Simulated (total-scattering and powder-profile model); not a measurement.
# When intensities mislead: texture in Rb₂CoS₂

Rb₂CoS₂ in the orthorhombic space group Ibam, with a = 7.058 Å, b = 13.250 Å and c = 6.094 Å (computed by DFT). The lines were simulated for Cu Kα₁ and Kα₂ radiation, once for crystallites that point in all directions alike and once for a sample with a preferred orientation. Lines that stand closer than their width are drawn as one, and each pattern is scaled to its own strongest.

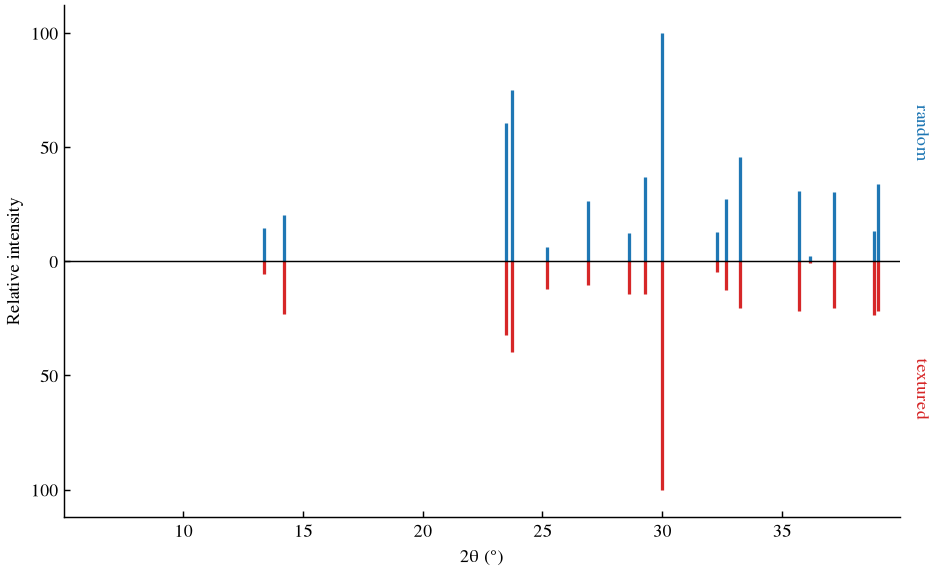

(130) at 23.7° changes most, from 75 % to 40 % of the strongest peak. The texture follows the March–Dollase function with parameter 0.7, under 1: crystallites lie mostly with (100) planes parallel to the sample's surface, as plates do, and reflections of planes near to them gain. Positions don't change, so such a pattern still fits the lattice but not the intensities that the structure alone would give. The run says nothing on whether this crystal structure is the stable one.
